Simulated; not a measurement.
Mg2MnCo3S8: field-gradient calculation (part 1 of 2)

The run: field-gradient calculation of Mg2MnCo3S8 (14 atoms in the cell). Method and program: DFT, PBE, plane-wave PAW, default files, scalar-relativistic, spin-polarised.

The structure derives from a Materials Project entry. Figures and captions count atoms from 1; the log counts them from 0 in places.

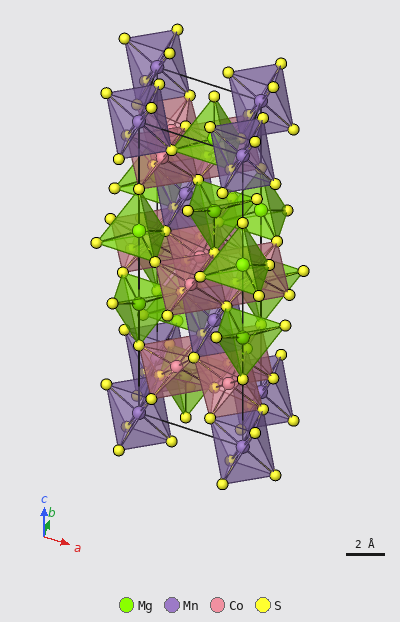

*The structure (polyhedral view of the cell 3 times as large as that of the calculation, set on its symmetry axes, seen at an oblique angle; polyhedra are completed across the faces of the cell). An atom can appear more than once, as a periodic image.*

**The input**
```yaml
crystal:
  lattice:
    - [3.4989144414, 2.0200991946, 5.6867582926]
    - [-3.4989144414, 2.0200991946, 5.6867582926]
    - [0.0, -4.0401983892, 5.6867582926]
  atoms:
    - { symbol: Mg, position: [0.37489067, 0.37489067, 0.37489067] }
    - { symbol: Mg, position: [0.62510933, 0.62510933, 0.62510933] }
    - { symbol: Mn, position: [0.0, 0.0, 0.0], spin: 4.0 }
    - { symbol: Co, position: [0.0, 0.0, 0.5], spin: 4.0 }
    - { symbol: Co, position: [0.0, 0.5, 0.0], spin: 4.0 }
    - { symbol: Co, position: [0.5, 0.0, 0.0], spin: 4.0 }
    - { symbol: S, position: [0.2358025, 0.2358025, 0.802383] }
    - { symbol: S, position: [0.7641975, 0.197617, 0.7641975] }
    - { symbol: S, position: [0.768458, 0.768458, 0.768458] }
    - { symbol: S, position: [0.197617, 0.7641975, 0.7641975] }
    - { symbol: S, position: [0.231542, 0.231542, 0.231542] }
    - { symbol: S, position: [0.802383, 0.2358025, 0.2358025] }
    - { symbol: S, position: [0.7641975, 0.7641975, 0.197617] }
    - { symbol: S, position: [0.2358025, 0.802383, 0.2358025] }
magnetization:
  spin_polarized: true
kpoints:
  mp_grid: { grid: [5, 5, 5] }
scf:
  occupations: { method: fermi_dirac, width: 0.02 }
hamiltonian:
  xc: pbe
  pseudopotentials: { kind: paw }
output:
  forces: true
  stress: true
  populations: true
  efg:
    quadrupole_moments_barn: { Mg: 0.1994, Mn: 0.33, Co: 0.42, S: -0.0694 }
    contact_densities: true
```

Command:
```bash
dft run input.yaml --threads 1 --pin off --max-ram 3072MiB --backend cpu --events-out ev --progress --plain --runs-dir out
```

**Output**
```
Warning: where an SCF of this run starts from atoms to list the orders of its open shells, Co (sites 3, 4, 5, from 0) starts with 3.00 μB on its 3d shell, in the place of the 4.00 μB that the deck gives it: its open shells can hold no more by Hund's first rule. To start from spheres of the given moment, type scf.initial_density.shell_occupations: []
Engine: dft, x86_64-unknown-linux-gnu
Pseudopotentials: kind: paw
Pseudopotential: Mg, paw, valence charge 10, recommended cutoff 420 eV (normal), Mg.paw
Pseudopotential: Mn, paw, valence charge 15, recommended cutoff 420 eV (normal), Mn.paw
Pseudopotential: Co, paw, valence charge 17, recommended cutoff 420 eV (normal), Co.paw
Pseudopotential: S, paw, valence charge 6, recommended cutoff 420 eV (normal), S.paw
Functional definition: PBE
  parameter kappa = 0.804
  parameter beta = 0.06672455060314922
  exchange = pbe_x(kappa = kappa, mu = beta*pi^2/3)
  correlation = pbe_c(beta = beta)
Crystal: 14 atoms, lattice volume = 241.169 Å³
Basis set: ecut = 420 eV, 4687 PW (Γ), exchange–correlation on 96×96×96 points (8 copies of the dense FFT grid, shifted against one another)
Bands: 90, of which v1, the nominal top of the filled ones, is band 67 counted from 1 (66 counted from 0)
Symmetry: 12 space group operations
Space group: R-3m (ITA 166), of the structure as read, at distance tolerance 6.2e-5 Å
Magnetic group: BNS 166.97 (UNI 1327), of the structure as read, at distance tolerance 6.2e-5 Å
k-points: 19 of 125
Non-local potential: Mg, projectors of the file, l = 0: 3, l = 1: 2, l = 2: 1
Non-local potential: Mn, projectors of the file, l = 0: 3, l = 1: 2, l = 2: 3, l = 3: 1
Non-local potential: Co, projectors of the file, l = 0: 3, l = 1: 2, l = 2: 3, l = 3: 1
Non-local potential: S, projectors of the file, l = 0: 2, l = 1: 2, l = 2: 2
PAW form: soft (Blöchl's): semilocal exchange-correlation on the pseudo side does not see the compensation charge
PAW one-centre angular grid: Mg, 110 points (default); XC on 64 Gauss nodes
PAW one-centre angular grid: Mn, 590 points (default); XC on 64 Gauss nodes
PAW one-centre angular grid: Co, 590 points (default); XC on 64 Gauss nodes
PAW one-centre angular grid: S, 110 points (default); XC on 64 Gauss nodes
Initial density: superposition of atomic densities (chi_scale 0.1, normalization cell, long waves kept (reshape's long-wave potential 0.08 eV rms))
Starting moments: Σ|m| = 16 μB on 4 of 14 sites
Initial wavefunctions: pseudopotential atomic-orbital guess
Functional: x = pbe(κ = 0.804, μ = 0.2195149727645171), c = pbe(β = 0.06672455060314922)
SCF iter   1: F=—  HF=-30350.613149 eV  |F-HF|=—  |Δ(HF+E_count)|=         —  Δρ=1.46e-1 (↑1.45e-1 ↓1.46e-1)  dr2=2.58e1  dr2_m=4.17e1  M=2.370 μB ∫|m|=3.998 μB  β_m=0.30  ethr=3.10e-3  ⟨swp⟩=5.9  Hψ=13013  notcnv=0  defer=107
Mixer restart at iter 1: flushing history
preconditioner: auto → Kerker (q_TF=auto, 2.474 Å⁻¹)  [metal: Δε(μ)=0.020 eV  Ē_g=8.879 eV  σ=0.020 eV  W_gap=0.24  n_scr=58 (ndim 8)  ℏωp=22.2 eV  f_vac=0.000  D(μ)=9.11/eV (n_scr^D=64)]
spin=Collinear: Kerker preconditioning applied to the charge; magnetization (m = ρ↑ − ρ↓) channel mixes plain (no charge-response kernel on spin).
SCF iter   2: F=—  HF=-30350.405516 eV  |F-HF|=—  |Δ(HF+E_count)|=   2.08e-1  Δρ=1.18e-1 (↑1.03e-1 ↓1.18e-1)  dr2=6.44e0  dr2_m=2.57e1  M=2.001 μB ∫|m|=3.316 μB  β_m=0.65  ethr=3.10e-3  ⟨swp⟩=3.1  Hψ=6962  notcnv=0  defer=532
SCF iter   3: F=—  HF=-30354.294146 eV  |F-HF|=—  |Δ(HF+E_count)|=    3.89e0  Δρ=6.04e-2 (↑6.04e-2 ↓4.67e-2)  dr2=2.14e1  dr2_m=2.35e-1  M=2.000 μB ∫|m|=2.684 μB  β_m=0.54  ethr=3.10e-3  ⟨swp⟩=3.6  Hψ=7416  notcnv=0  defer=532
SCF iter   4: F=—  HF=-30350.692092 eV  |F-HF|=—  |Δ(HF+E_count)|=    3.60e0  Δρ=1.09e-2 (↑1.09e-2 ↓8.64e-3)  dr2=9.03e-1  dr2_m=7.79e-2  M=2.000 μB ∫|m|=2.930 μB  β_m=0.62  ethr=3.10e-3  ⟨swp⟩=3.4  Hψ=7174  notcnv=0  defer=526
SCF iter   5: F=—  HF=-30350.683177 eV  |F-HF|=—  |Δ(HF+E_count)|=   8.91e-3  Δρ=7.33e-3 (↑7.33e-3 ↓7.10e-3)  dr2=3.50e-1  dr2_m=1.57e-2  M=2.000 μB ∫|m|=3.004 μB  β_m=0.61  ethr=6.74e-4  ⟨swp⟩=2.0  Hψ=4682  notcnv=0  defer=526
SCF iter   6: F=—  HF=-30350.701120 eV  |F-HF|=—  |Δ(HF+E_count)|=   1.79e-2  Δρ=5.23e-3 (↑5.23e-3 ↓4.18e-3)  dr2=6.64e-2  dr2_m=4.08e-2  M=2.001 μB ∫|m|=3.123 μB  β_m=0.80  ethr=2.61e-4  ⟨swp⟩=2.4  Hψ=5774  notcnv=0  defer=526
SCF iter   7: F=—  HF=-30350.706627 eV  |F-HF|=—  |Δ(HF+E_count)|=   5.51e-3  Δρ=2.92e-3 (↑2.86e-3 ↓2.92e-3)  dr2=6.14e-2  dr2_m=2.06e-4  M=2.002 μB ∫|m|=3.215 μB  β_m=0.89  ethr=4.96e-5  ⟨swp⟩=2.7  Hψ=5506  notcnv=0  defer=532
SCF iter   8: F=—  HF=-30350.709910 eV  |F-HF|=—  |Δ(HF+E_count)|=   3.28e-3  Δρ=9.86e-4 (↑9.86e-4 ↓9.51e-4)  dr2=8.83e-3  dr2_m=3.30e-4  M=2.002 μB ∫|m|=3.207 μB  β_m=0.95  ethr=4.58e-5  ⟨swp⟩=2.0  Hψ=4806  notcnv=0  defer=532
SCF iter   9: F=—  HF=-30350.711272 eV  |F-HF|=—  |Δ(HF+E_count)|=   1.36e-3  Δρ=3.84e-4 (↑1.42e-4 ↓3.84e-4)  dr2=7.93e-4  dr2_m=6.40e-5  M=2.001 μB ∫|m|=3.204 μB  β_m=0.97  ethr=6.59e-6  ⟨swp⟩=2.0  Hψ=4697  notcnv=0  defer=532
SCF iter  10: F=—  HF=-30350.711593 eV  |F-HF|=—  |Δ(HF+E_count)|=   3.21e-4  Δρ=2.97e-4 (↑2.54e-4 ↓2.97e-4)  dr2=5.08e-4  dr2_m=2.99e-6  M=2.001 μB ∫|m|=3.201 μB  β_m=0.99  ethr=5.92e-7  ⟨swp⟩=2.0  Hψ=5402  notcnv=0  defer=532
SCF iter  11: F=—  HF=-30350.711579 eV  |F-HF|=—  |Δ(HF+E_count)|=   1.37e-5  Δρ=9.83e-5 (↑3.50e-5 ↓9.83e-5)  dr2=4.01e-5  dr2_m=3.36e-6  M=2.001 μB ∫|m|=3.203 μB  β_m=0.99  ethr=3.79e-7  ⟨swp⟩=2.1  Hψ=4158  notcnv=0  defer=532
SCF iter  12: F=—  HF=-30350.711545 eV  |F-HF|=—  |Δ(HF+E_count)|=   3.42e-5  Δρ=3.85e-5 (↑3.85e-5 ↓3.22e-5)  dr2=1.00e-5  dr2_m=2.24e-7  M=2.001 μB ∫|m|=3.203 μB  β_m=0.99  ethr=2.99e-8  ⟨swp⟩=2.0  Hψ=5834  notcnv=0  defer=532
SCF iter  13: F=—  HF=-30350.711547 eV  |F-HF|=—  |Δ(HF+E_count)|=   2.35e-6  Δρ=1.69e-5 (↑1.69e-5 ↓1.39e-5)  dr2=2.35e-6  dr2_m=1.67e-8  M=2.001 μB ∫|m|=3.203 μB  β_m=0.91  ethr=7.48e-9  ⟨swp⟩=2.0  Hψ=5436  notcnv=0  defer=532
SCF iter  14: F=—  HF=-30350.711547 eV  |F-HF|=—  |Δ(HF+E_count)|=   3.97e-8  Δρ=2.06e-5 (↑1.35e-5 ↓2.06e-5)  dr2=2.06e-6  dr2_m=3.87e-8  M=2.001 μB ∫|m|=3.203 μB  β_m=0.78  ethr=1.76e-9  ⟨swp⟩=2.0  Hψ=5860  notcnv=0  defer=532
SCF iter  15: F=—  HF=-30350.711547 eV  |F-HF|=—  |Δ(HF+E_count)|=   3.05e-8  Δρ=5.55e-6 (↑3.97e-6 ↓5.55e-6)  dr2=2.07e-7  dr2_m=6.90e-9  M=2.001 μB ∫|m|=3.203 μB  β_m=0.83  ethr=1.54e-9  ⟨swp⟩=2.0  Hψ=4111  notcnv=0  defer=532
SCF iter  16: F=—  HF=-30350.711547 eV  |F-HF|=—  |Δ(HF+E_count)|=   3.76e-9  Δρ=2.15e-6 (↑8.56e-7 ↓2.15e-6)  dr2=2.15e-8  dr2_m=1.24e-9  M=2.001 μB ∫|m|=3.203 μB  β_m=0.91  ethr=1.55e-10  ⟨swp⟩=2.0  Hψ=5578  notcnv=0  defer=532
SCF iter  17: F=-30350.711547 eV  HF=-30350.711547 eV  |F-HF|=4.61e-9  |Δ(HF+E_count)|=   4.18e-9  Δρ=7.97e-7 (↑7.97e-7 ↓7.75e-7)  dr2=5.62e-9  dr2_m=2.83e-11  M=2.001 μB ∫|m|=3.203 μB  ethr=1.60e-11  ⟨swp⟩=10.1  Hψ=15501  notcnv=0
SCF 1 converged in 17 iterations: F = -30350.711547 eV  dr2 = 5.62e-9
  greatest PAW one-centre occupation: 1.000 electrons in one spin orbital (limit 2), on the Mn atom at site 2 (counted from 0), in its partial waves of l = 1
```

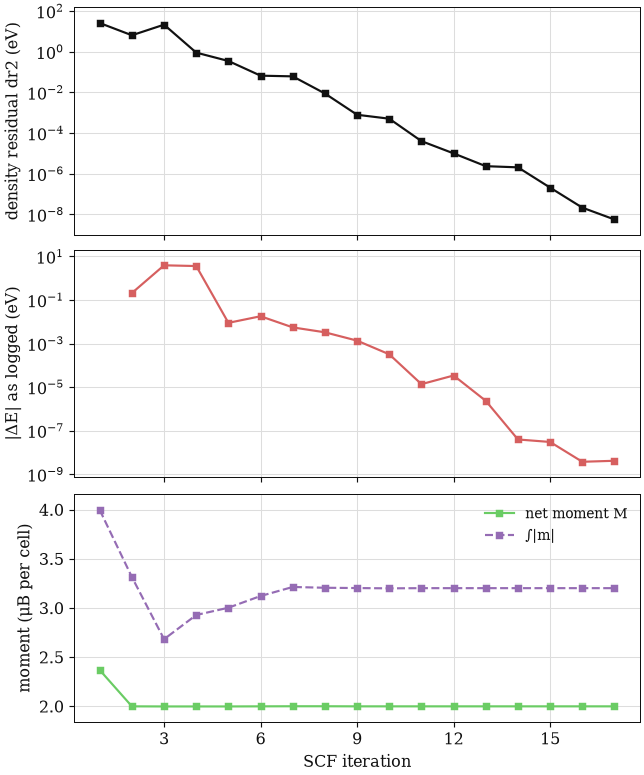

*Convergence of the self-consistent field: density residual dr2, size of the energy change and magnetic moment against the SCF iteration.*

The residual comes down, with one marked jump up, by a factor of about 3, at step 3. The net moment goes from 2.4 to 2.0 μB per cell.

```
SCF converged after 17 iterations
Magnetization: 2.0013 μB (68.0006 up, 65.9994 down)
Absolute magnetization: 3.2033 μB (∫|ρ↑−ρ↓|, with the PAW one-centre terms)
Spin contamination: 0.3088 ħ² per cell (⟨S²⟩ above its minimum at these occupations)
Per-site moments (μB) at R_I (Å): [(0.00040883162355484845, 1.0071235780545813), (0.0004088316235549514, 1.0071235780545813), (2.209774102439372, 0.9668739988959745), (-0.10196236419401944, 0.946207998600948), (-0.10196236419401988, 0.946207998600948), (-0.10196236419401988, 0.946207998600948), (-0.011180103360453582, 0.946207998600948), (-0.011180103360453574, 0.9462079986009481), (0.0022368492563368367, 0.9501646378879854), (-0.011180103360453473, 0.9462079986009481), (0.002236849256336717, 0.9501646378879849), (-0.011180103360453709, 0.946207998600948), (-0.011180103360453502, 0.9462079986009481), (-0.011180103360453617, 0.946207998600948)]
Free energy (F): -30350.711547 eV
Harris-Foulkes:  -30350.711547 eV  (|F-HF|=4.61e-9)
Internal energy: -30350.709498 eV  (E = F + TS)
E sigma→0 (E₀):  -30350.710522 eV
Entropy (-TS):   -0.002050 eV (-0.146 meV/atom)
Fermi energy:    8.939852 eV
--- Per-component energies (eV) ---
  E_band       = -2134.138229
  E_kinetic    = 2677.266533
  E_local      = -20611.995239  (includes V_loc(G=0)·N_el)
  E_nonlocal   = 2021.953226
  E_hartree    = 8585.426911
  E_xc         = -1427.975449
  E_vxc        = -1538.996794  (∫ρ·V_xc dr)
  E_paw        = -11229.739361  (= ΣΔE_a)
  E_vpaw       = -1853.230919  (= ΣTr[D̂ρ^β])
  E_aug_tail   = 0.000204  (compensation charges beyond the density's cutoff)
  E_ewald      = -10365.646323
  E_smearing   = -0.002050  (= −TS)
  E_closure    = 0.000000  (closes the sum)
  Σ components = -30350.711547   (vs F -30350.711547, Δ=0.00e0)
--- Forces (eV/Å), atoms counted from 1 ---
  atom   1  Mg     0.00000000    -0.00000000     0.00536622
  atom   2  Mg     0.00000000     0.00000000    -0.00536622
  atom   3  Mn     0.00000000     0.00000000    -0.00000000
  atom   4  Co     0.00000000     0.00000000     0.00000000
  atom   5  Co     0.00000000    -0.00000000     0.00000000
  atom   6  Co     0.00000000    -0.00000000    -0.00000000
  atom   7  S     -0.00000000     0.00557159     0.01340024
  atom   8  S     -0.00482514     0.00278579    -0.01340024
  atom   9  S      0.00000000    -0.00000000    -0.03946994
  atom  10  S      0.00482514     0.00278579    -0.01340024
  atom  11  S      0.00000000     0.00000000     0.03946994
  atom  12  S     -0.00482514    -0.00278579     0.01340024
  atom  13  S     -0.00000000    -0.00557159    -0.01340024
  atom  14  S      0.00482514    -0.00278579     0.01340024
  max |Σ_I F_I| component: 1.04e-17 eV/Å
--- Stress (GPa, compression-positive) ---
       -0.804323      -0.000000      -0.000000
       -0.000000      -0.804323      -0.000000
       -0.000000      -0.000000      -0.671725
  P = ⅓ Tr σ = -0.7601 GPa (-7.601 kbar)
```

Timing: the run behind this (14 atoms in its input) needed 3.6 min (wall time) on one thread of Intel Xeon at 2.5 GHz (Skylake/Cascade Lake), with a peak memory of 1.1 GiB. The host was shared, so the time is rough. The program was a development build.
